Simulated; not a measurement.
## Molecular dynamics of C₃H₆O₃ (part 1 of 2)

C₃H₆O₃, SMILES CC(O)(O)C=O, computed with RKS BLYP/6-31G*.

The geometry comes from this level: PBE0-D4/def2-TZVP.

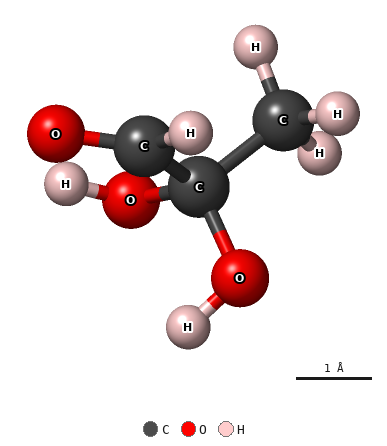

**Figure 1.** The starting structure (ball-and-stick view, seen at a tilt).

Input
```yaml
crystal:
  periodic: [false, false, false]
  atoms:
    - {symbol: C, position_ang: [-0.113557, -0.312797, -1.358213]}
    - {symbol: C, position_ang: [0.231578, -0.145744, 0.101059]}
    - {symbol: O, position_ang: [1.544691, 0.373255, 0.168072]}
    - {symbol: O, position_ang: [0.124065, -1.340023, 0.792337]}
    - {symbol: C, position_ang: [-0.657136, 0.897467, 0.777510]}
    - {symbol: O, position_ang: [-1.273678, 0.654921, 1.779720]}
    - {symbol: H, position_ang: [0.555150, -1.060326, -1.786650]}
    - {symbol: H, position_ang: [0.019802, 0.627257, -1.895802]}
    - {symbol: H, position_ang: [-1.144194, -0.653567, -1.466235]}
    - {symbol: H, position_ang: [1.884362, 0.161717, 1.044360]}
    - {symbol: H, position_ang: [-0.441370, -1.160174, 1.561301]}
    - {symbol: H, position_ang: [-0.652814, 1.902713, 0.316439]}
basis:
  gaussian: {orbitals: "6-31G*"}
hamiltonian: {xc: {name: BLYP}}
md: {timestep: 0.5 fs, n_steps: 30, ensemble: nvt_nose_hoover, temperature: 500, initial_velocities: maxwell_boltzmann, seed: 463}
```

Hardware: 4 threads of Arm Neoverse V2, 23 GiB of memory available, shared host.

Launched with:
```bash
dft run in.yaml --threads 4 --pin off --events-out ev --progress --plain --max-ram 10444MiB
```

Log
```
Functional definition: BLYP
  name "BLYP"
  cite "Becke, Phys. Rev. A 38, 3098 (1988) doi:10.1103/PhysRevA.38.3098"
  cite "Lee, Yang & Parr, Phys. Rev. B 37, 785 (1988) doi:10.1103/PhysRevB.37.785"
  parameter beta = 0.0042
  parameter a = 0.04918
  parameter b = 0.132
  parameter c = 0.2533
  parameter d = 0.349
  exchange = b88_x(beta = beta)
  correlation = lyp_c(a = a, b = b, c = c, d = d)
1170 factors; their error is unknown
mean field evaluation 1: about -9334.5472 eV, gradient 8.0e1 eV
mean field evaluation 2: about -9311.2951 eV, gradient 1.4e2 eV
mean field evaluation 4: about -9346.3266 eV, gradient 9.9e0 eV
mean field evaluation 8: about -9346.5076 eV, gradient 1.1e-1 eV
mean field evaluation 16: about -9346.4304 eV, gradient 2.7e-3 eV
mean field -9346.43041696 eV, -343.4749825853 hartree, gradient 3.1e-5 eV, S^2 0.000000; 0 other end points of the search recorded, 0 dependent functions left out
the calculation of the forces begins
reference -9346.43066361 eV, -343.4749916493 hartree; 24, 24 occupied and 78, 78 virtual orbitals, 1170 factors
md step     0: t =     0.00 fs  T =   500.0 K  F+E_penalty+E_count = -9346.43041696 eV  E_kin = 0.646300 eV  conserved = -9345.78411697 eV  (29 SCF iters)
these checks for a lower state are left out or cut short: starts, cluster_reference, orbital_swaps, neighbouring_geometries, increment
1170 factors; their error is unknown
mean field -9346.38905530 eV, -343.4734625722 hartree, gradient 1.3e-5 eV, S^2 0.000000; 0 other end points of the search recorded, 0 dependent functions left out
the calculation of the forces begins
reference -9346.38930249 eV, -343.4734716562 hartree; 24, 24 occupied and 78, 78 virtual orbitals, 1170 factors
md step     1: t =     0.50 fs  T =   468.5 K  F+E_penalty+E_count = -9346.38905530 eV  E_kin = 0.605519 eV  conserved = -9345.78353684 eV  (33 SCF iters)
[... from here on the SCF iterations and repeated set-up lines of each step are left out, up to the last step ...]
md step     2: t =     1.00 fs  T =   420.5 K  F+E_penalty+E_count = -9346.32565238 eV  E_kin = 0.543548 eV  conserved = -9345.78210683 eV  (32 SCF iters)
md step     3: t =     1.50 fs  T =   372.7 K  F+E_penalty+E_count = -9346.26245324 eV  E_kin = 0.481713 eV  conserved = -9345.78074854 eV  (32 SCF iters)
md step     4: t =     2.00 fs  T =   340.0 K  F+E_penalty+E_count = -9346.21994410 eV  E_kin = 0.439461 eV  conserved = -9345.78050220 eV  (33 SCF iters)
md step     5: t =     2.50 fs  T =   325.5 K  F+E_penalty+E_count = -9346.20204390 eV  E_kin = 0.420681 eV  conserved = -9345.78139914 eV  (32 SCF iters)
md step     6: t =     3.00 fs  T =   319.6 K  F+E_penalty+E_count = -9346.19551877 eV  E_kin = 0.413079 eV  conserved = -9345.78250001 eV  (32 SCF iters)
md step     7: t =     3.50 fs  T =   309.7 K  F+E_penalty+E_count = -9346.18320349 eV  E_kin = 0.400300 eV  conserved = -9345.78299420 eV  (32 SCF iters)
md step     8: t =     4.00 fs  T =   288.9 K  F+E_penalty+E_count = -9346.15616389 eV  E_kin = 0.373496 eV  conserved = -9345.78279571 eV  (33 SCF iters)
md step     9: t =     4.50 fs  T =   258.2 K  F+E_penalty+E_count = -9346.11583657 eV  E_kin = 0.333749 eV  conserved = -9345.78225593 eV  (32 SCF iters)
md step    10: t =     5.00 fs  T =   222.7 K  F+E_penalty+E_count = -9346.06938704 eV  E_kin = 0.287882 eV  conserved = -9345.78171685 eV  (33 SCF iters)
md step    11: t =     5.50 fs  T =   188.4 K  F+E_penalty+E_count = -9346.02464518 eV  E_kin = 0.243573 eV  conserved = -9345.78132833 eV  (33 SCF iters)
md step    12: t =     6.00 fs  T =   160.0 K  F+E_penalty+E_count = -9345.98763582 eV  E_kin = 0.206861 eV  conserved = -9345.78107598 eV  (33 SCF iters)
md step    13: t =     6.50 fs  T =   140.8 K  F+E_penalty+E_count = -9345.96253647 eV  E_kin = 0.181998 eV  conserved = -9345.78088492 eV  (34 SCF iters)
md step    14: t =     7.00 fs  T =   133.3 K  F+E_penalty+E_count = -9345.95258832 eV  E_kin = 0.172258 eV  conserved = -9345.78072438 eV  (33 SCF iters)
md step    15: t =     7.50 fs  T =   139.4 K  F+E_penalty+E_count = -9345.96039215 eV  E_kin = 0.180169 eV  conserved = -9345.78067082 eV  (32 SCF iters)
md step    16: t =     8.00 fs  T =   159.6 K  F+E_penalty+E_count = -9345.98669381 eV  E_kin = 0.206327 eV  conserved = -9345.78088103 eV  (33 SCF iters)
md step    17: t =     8.50 fs  T =   191.3 K  F+E_penalty+E_count = -9346.02811950 eV  E_kin = 0.247250 eV  conserved = -9345.78146887 eV  (31 SCF iters)
md step    18: t =     9.00 fs  T =   227.5 K  F+E_penalty+E_count = -9346.07570578 eV  E_kin = 0.294059 eV  conserved = -9345.78235613 eV  (33 SCF iters)
md step    19: t =     9.50 fs  T =   258.4 K  F+E_penalty+E_count = -9346.11637913 eV  E_kin = 0.334019 eV  conserved = -9345.78320544 eV  (33 SCF iters)
md step    20: t =    10.00 fs  T =   275.2 K  F+E_penalty+E_count = -9346.13826111 eV  E_kin = 0.355753 eV  conserved = -9345.78351172 eV  (33 SCF iters)
md step    21: t =    10.50 fs  T =   275.7 K  F+E_penalty+E_count = -9346.13816193 eV  E_kin = 0.356422 eV  conserved = -9345.78291505 eV  (33 SCF iters)
md step    22: t =    11.00 fs  T =   267.7 K  F+E_penalty+E_count = -9346.12638314 eV  E_kin = 0.346081 eV  conserved = -9345.78165447 eV  (33 SCF iters)
md step    23: t =    11.50 fs  T =   265.6 K  F+E_penalty+E_count = -9346.12247031 eV  E_kin = 0.343343 eV  conserved = -9345.78066206 eV  (33 SCF iters)
md step    24: t =    12.00 fs  T =   280.3 K  F+E_penalty+E_count = -9346.14138508 eV  E_kin = 0.362325 eV  conserved = -9345.78078895 eV  (33 SCF iters)
md step    25: t =    12.50 fs  T =   310.5 K  F+E_penalty+E_count = -9346.18132088 eV  E_kin = 0.401383 eV  conserved = -9345.78188573 eV  (33 SCF iters)
md step    26: t =    13.00 fs  T =   344.2 K  F+E_penalty+E_count = -9346.22568706 eV  E_kin = 0.444855 eV  conserved = -9345.78303081 eV  (33 SCF iters)
md step    27: t =    13.50 fs  T =   367.6 K  F+E_penalty+E_count = -9346.25625990 eV  E_kin = 0.475203 eV  conserved = -9345.78353599 eV  (33 SCF iters)
md step    28: t =    14.00 fs  T =   373.8 K  F+E_penalty+E_count = -9346.26373937 eV  E_kin = 0.483146 eV  conserved = -9345.78337088 eV  (34 SCF iters)
md step    29: t =    14.50 fs  T =   363.1 K  F+E_penalty+E_count = -9346.24906051 eV  E_kin = 0.469287 eV  conserved = -9345.78285375 eV  (34 SCF iters)
these checks for a lower state are left out or cut short: starts, cluster_reference, orbital_swaps, neighbouring_geometries, increment
1170 factors; their error is unknown
mean field -9346.21915262 eV, -343.4672187641 hartree, gradient 1.8e-5 eV, S^2 0.000000; 0 other end points of the search recorded, 0 dependent functions left out
the calculation of the forces begins
reference -9346.21939444 eV, -343.4672276507 hartree; 24, 24 occupied and 78, 78 virtual orbitals, 1170 factors
1170 factors; their error is unknown
mean field evaluation 256: about -9306.9505 eV, gradient 1.4e2 eV
mean field -9346.21915262 eV, -343.4672187641 hartree, gradient 2.8e-5 eV, S^2 0.000000; 1 other end points of the search recorded, 0 dependent functions left out
the calculation of the forces begins
reference -9346.21939444 eV, -343.4672276507 hartree; 24, 24 occupied and 78, 78 virtual orbitals, 1170 factors
md step    30: t =    15.00 fs  T =   340.6 K  F+E_penalty+E_count = -9346.21915262 eV  E_kin = 0.440258 eV  conserved = -9345.78227052 eV  (31 SCF iters)
```

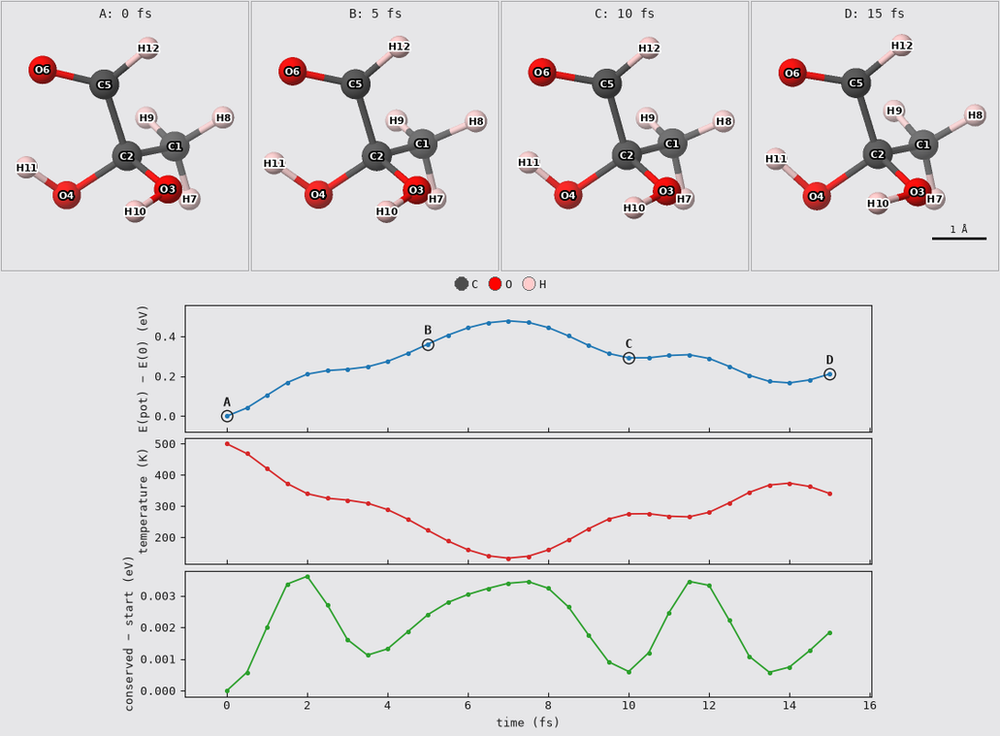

**Figure 2.** Frames of the molecular dynamics (ball-and-stick, seen at a tilt) above the curves, on which the letters mark them. The trajectory kept here has 31 frames over 15 fs. The temperature starts at 500 K, ranges from 133 to 500 K and averages 278 K over the second half. The potential energy ends 0.211 eV above its first value. The conserved quantity stays within 0.0036 eV. After an unweighted best fit of the last frame on the first, the root-mean-square displacement is 0.10 Å, and H11 has moved furthest (0.18 Å).

```
Total energy: -9346.21939444 eV, -343.4672276507 hartree
Atom 0 at    -0.166734    -0.322433    -1.361640 Å, force    -0.355982     1.210785    -0.555268 eV/Å
Atom 1 at     0.216961    -0.103157     0.102603 Å, force     1.004985    -1.083874    -0.950728 eV/Å
Atom 2 at     1.600245     0.363093     0.203283 Å, force    -0.806348     0.175191     0.451696 eV/Å
Atom 3 at     0.142982    -1.340676     0.802594 Å, force    -1.767405     0.602474     1.072869 eV/Å
Atom 4 at    -0.674542     0.920583     0.733693 Å, force     0.373733     0.740729     0.150176 eV/Å
Atom 5 at    -1.244581     0.614910     1.771375 Å, force    -0.885571     0.650306     0.493201 eV/Å
Atom 6 at     0.496327    -1.112397    -1.718936 Å, force    -0.115269    -0.239469    -0.445262 eV/Å
Atom 7 at    -0.039994     0.624189    -1.981924 Å, force     0.109204    -0.854776     0.519469 eV/Å
Atom 8 at    -1.260669    -0.585057    -1.431854 Å, force     0.837512    -0.180254     0.043279 eV/Å
Atom 9 at     1.742162     0.244435     1.183255 Å, force     0.326550     0.050084    -0.537135 eV/Å
Atom 10 at    -0.661350    -1.165600     1.444046 Å, force     1.474438    -0.447411    -0.786536 eV/Å
Atom 11 at    -0.684152     1.950695     0.234165 Å, force    -0.195848    -0.623784     0.544239 eV/Å
Dipole moment:    -0.157833     0.219007    -0.104098 e Å
```

Trajectory as extended XYZ (Å, eV, eV/Å), 31 frames, from step=0 to step=30
```
12
Properties=species:S:1:pos:R:3:forces:R:3 step=0 time_fs=0.0 energy=-9346.43042 temperature=500.0
C    -0.1136   -0.3128   -1.3582   -0.0173  -0.0469  -0.3229
C     0.2316   -0.1457    0.1011   -0.3955   0.1237  -0.1050
O     1.5447    0.3733    0.1681    0.7832   0.7151  -0.8606
O     0.1241   -1.3400    0.7923    0.4207  -1.1820  -0.1877
C    -0.6571    0.8975    0.7775    0.6789   0.5217  -1.3866
O    -1.2737    0.6549    1.7797   -1.1414  -0.3868   1.9408
H     0.5552   -1.0603   -1.7867    0.2059  -0.2444  -0.1889
H     0.0198    0.6273   -1.8958    0.0258   0.2924  -0.2223
H    -1.1442   -0.6536   -1.4662   -0.3321  -0.1073  -0.0692
H     1.8844    0.1617    1.0444    0.2691  -0.2273   0.8570
H    -0.4414   -1.1602    1.5613   -0.5308   0.1832   0.7107
H    -0.6528    1.9027    0.3164    0.0335   0.3586  -0.1653
12
Properties=species:S:1:pos:R:3:forces:R:3 step=1 time_fs=0.5 energy=-9346.38905 temperature=468.5
C    -0.1184   -0.3116   -1.3538    0.0783   0.1302  -0.5653
C     0.2319   -0.1471    0.1014   -0.4234   0.3229  -0.0650
O     1.5443    0.3713    0.1705    0.9672   0.6824  -0.6382
O     0.1248   -1.3354    0.7914    1.0374  -1.5617  -0.9491
C    -0.6583    0.8961    0.7743    0.7134   0.7184  -1.3688
O    -1.2712    0.6534    1.7782   -1.1882  -0.3887   1.9580
H     0.5487   -1.0583   -1.7757    0.3282  -0.3504  -0.2602
H     0.0329    0.6298   -1.9007   -0.0922   0.0744  -0.0807
H    -1.1438   -0.6673   -1.4750   -0.3198   0.0098  -0.0118
H     1.8967    0.1703    1.0527    0.0521  -0.1706   0.5120
H    -0.4385   -1.1676    1.5370   -1.1871   0.3532   1.5940
H    -0.6521    1.9098    0.3169    0.0341   0.1800  -0.1250
12
Properties=species:S:1:pos:R:3:forces:R:3 step=2 time_fs=1.0 energy=-9346.32565 temperature=420.5
C    -0.1233   -0.3103   -1.3496    0.1699   0.2696  -0.8286
C     0.2320   -0.1484    0.1016   -0.4478   0.5164  -0.0236
O     1.5441    0.3694    0.1728    1.1706   0.6480  -0.3709
O     0.1257   -1.3310    0.7904    1.5944  -1.8995  -1.5848
C    -0.6593    0.8950    0.7709    0.7184   0.9066  -1.3012
O    -1.2689    0.6518    1.7770   -1.2039  -0.3782   1.9256
H     0.5430   -1.0571   -1.7653    0.4237  -0.4273  -0.3145
H     0.0458    0.6325   -1.9057   -0.2122  -0.1411   0.0608
H    -1.1441   -0.6811   -1.4838   -0.2773   0.1334   0.0486
H     1.9091    0.1784    1.0623   -0.1863  -0.1129   0.1250
H    -0.4384   -1.1742    1.5165   -1.7826   0.4885   2.3460
H    -0.6512    1.9173    0.3170    0.0330  -0.0036  -0.0824
12
Properties=species:S:1:pos:R:3:forces:R:3 step=3 time_fs=1.5 energy=-9346.26245 temperature=372.7
C    -0.1281   -0.3090   -1.3455    0.2666   0.3489  -1.1034
C     0.2321   -0.1497    0.1019   -0.4699   0.7002   0.0188
O     1.5440    0.3677    0.1751    1.3692   0.6243  -0.1118
O     0.1268   -1.3268    0.7891    1.9291  -2.1606  -1.8967
C    -0.6601    0.8940    0.7672    0.6964   1.0759  -1.1828
O    -1.2668    0.6502    1.7760   -1.1906  -0.3559   1.8457
H     0.5384   -1.0570   -1.7557    0.4835  -0.4663  -0.3477
H     0.0582    0.6349   -1.9106   -0.3290  -0.3353   0.1907
H    -1.1451   -0.6945   -1.4926   -0.2114   0.2594   0.1111
H     1.9211    0.1863    1.0722   -0.4213  -0.0662  -0.2490
H    -0.4426   -1.1795    1.5016   -2.1524   0.5553   2.7668
H    -0.6503    1.9249    0.3170    0.0298  -0.1798  -0.0417
12
Properties=species:S:1:pos:R:3:forces:R:3 step=4 time_fs=2.0 energy=-9346.21994 temperature=340.0
C    -0.1328   -0.3076   -1.3416    0.3763   0.3558  -1.3793
C     0.2321   -0.1507    0.1022   -0.4898   0.8706   0.0605
O     1.5441    0.3660    0.1774    1.5422   0.6181   0.1000
O     0.1283   -1.3230    0.7876    1.9136  -2.3292  -1.7547
C    -0.6608    0.8932    0.7632    0.6506   1.2179  -1.0153
O    -1.2648    0.6485    1.7754   -1.1514  -0.3228   1.7223
H     0.5349   -1.0579   -1.7469    0.5023  -0.4630  -0.3577
H     0.0698    0.6365   -1.9151   -0.4374  -0.4947   0.3001
H    -1.1466   -0.7073   -1.5010   -0.1311   0.3834   0.1743
H     1.9321    0.1940    1.0815   -0.6325  -0.0367  -0.5687
H    -0.4520   -1.1836    1.4934   -2.1670   0.5391   2.7247
H    -0.6493    1.9319    0.3168    0.0243  -0.3384  -0.0062
12
Properties=species:S:1:pos:R:3:forces:R:3 step=5 time_fs=2.5 energy=-9346.20204 temperature=325.5
C    -0.1375   -0.3062   -1.3380    0.5036   0.2880  -1.6451
C     0.2320   -0.1516    0.1025   -0.5071   1.0234   0.0993
O     1.5445    0.3644    0.1797    1.6744   0.6309   0.2405
O     0.1300   -1.3196    0.7858    1.5346  -2.4188  -1.1817
C    -0.6614    0.8927    0.7591    0.5853   1.3258  -0.8026
O    -1.2630    0.6468    1.7750   -1.0907  -0.2800   1.5609
H     0.5326   -1.0600   -1.7390    0.4799  -0.4181  -0.3455
H     0.0804    0.6369   -1.9188   -0.5332  -0.6105   0.3830
H    -1.1484   -0.7191   -1.5090   -0.0459   0.5003   0.2362
H     1.9416    0.2017    1.0894   -0.8052  -0.0265  -0.8087
H    -0.4665   -1.1864    1.4917   -1.8122   0.4569   2.2417
H    -0.6483    1.9382    0.3166    0.0166  -0.4715   0.0219
12
Properties=species:S:1:pos:R:3:forces:R:3 step=6 time_fs=3.0 energy=-9346.19552 temperature=319.6
C    -0.1421   -0.3047   -1.3347    0.6491   0.1517  -1.8886
C     0.2318   -0.1523    0.1028   -0.5200   1.1547   0.1328
O     1.5452    0.3629    0.1820    1.7558   0.6610   0.2973
O     0.1319   -1.3165    0.7838    0.9008  -2.4618  -0.3408
C    -0.6619    0.8924    0.7548    0.5047   1.3941  -0.5498
O    -1.2614    0.6450    1.7748   -1.0132  -0.2287   1.3682
H     0.5314   -1.0630   -1.7319    0.4207  -0.3372  -0.3144
H     0.0897    0.6358   -1.9217   -0.6129  -0.6781   0.4354
H    -1.1503   -0.7298   -1.5165    0.0350   0.6056   0.2946
H     1.9492    0.2093    1.0954   -0.9303  -0.0343  -0.9551
H    -0.4854   -1.1881    1.4953   -1.1967   0.3462   1.4798
H    -0.6472    1.9434    0.3165    0.0069  -0.5730   0.0408
12
Properties=species:S:1:pos:R:3:forces:R:3 step=7 time_fs=3.5 energy=-9346.18320 temperature=309.7
C    -0.1465   -0.3031   -1.3318    0.8099  -0.0414  -2.0975
C     0.2315   -0.1528    0.1032   -0.5265   1.2610   0.1580
O     1.5460    0.3616    0.1843    1.7805   0.7048   0.2654
O     0.1340   -1.3138    0.7817    0.1724  -2.4884   0.5640
C    -0.6623    0.8924    0.7504    0.4134   1.4184  -0.2634
O    -1.2600    0.6432    1.7748   -0.9238  -0.1703   1.1516
H     0.5313   -1.0669   -1.7255    0.3326  -0.2299  -0.2701
H     0.0975    0.6331   -1.9235   -0.6737  -0.6952   0.4552
H    -1.1522   -0.7391   -1.5232    0.1037   0.6948   0.3473
H     1.9545    0.2167    1.0991   -1.0027  -0.0578  -1.0022
H    -0.5071   -1.1889    1.5025   -0.4815   0.2427   0.6425
H    -0.6461    1.9471    0.3165   -0.0043  -0.6388   0.0491
12
Properties=species:S:1:pos:R:3:forces:R:3 step=8 time_fs=4.0 energy=-9346.15616 temperature=288.9
C    -0.1508   -0.3016   -1.3294    0.9800  -0.2769  -2.2598
C     0.2311   -0.1530    0.1035   -0.5241   1.3403   0.1726
O     1.5472    0.3603    0.1867    1.7448   0.7580   0.1431
O     0.1361   -1.3115    0.7798   -0.5178  -2.5132   1.3792
C    -0.6626    0.8927    0.7459    0.3156   1.3962   0.0495
O    -1.2586    0.6414    1.7750   -0.8272  -0.1060   0.9189
H     0.5320   -1.0713   -1.7198    0.2259  -0.1075  -0.2188
H     0.1037    0.6287   -1.9241   -0.7137  -0.6615   0.4415
H    -1.1538   -0.7466   -1.5292    0.1538   0.7646   0.3922
H     1.9574    0.2241    1.1004   -1.0197  -0.0940  -0.9476
H    -0.5300   -1.1892    1.5112    0.1990   0.1658  -0.1167
H    -0.6450    1.9494    0.3166   -0.0167  -0.6658   0.0459
12
Properties=species:S:1:pos:R:3:forces:R:3 step=9 time_fs=4.5 energy=-9346.11584 temperature=258.2
C    -0.1549   -0.3001   -1.3274    1.1526  -0.5400  -2.3658
C     0.2306   -0.1530    0.1039   -0.5112   1.3926   0.1743
O     1.5486    0.3591    0.1891    1.6480   0.8164  -0.0688
O     0.1382   -1.3095    0.7780   -1.0969  -2.5368   2.0307
C    -0.6628    0.8933    0.7414    0.2155   1.3264   0.3808
O    -1.2574    0.6395    1.7754   -0.7278  -0.0371   0.6778
H     0.5332   -1.0760   -1.7147    0.1111   0.0181  -0.1668
H     0.1082    0.6228   -1.9238   -0.7314  -0.5778   0.3943
H    -1.1550   -0.7524   -1.5341    0.1806   0.8124   0.4277
H     1.9579    0.2312    1.0995   -0.9808  -0.1400  -0.7919
H    -0.5524   -1.1891    1.5196    0.7701   0.1180  -0.7230
H    -0.6439    1.9500    0.3168   -0.0299  -0.6521   0.0307
```

Time and hardware: the run behind this (12 atoms in its input) took 31 s (wall time) on 4 threads of Arm Neoverse V2. The machine was shared with other jobs. The program was a development build.
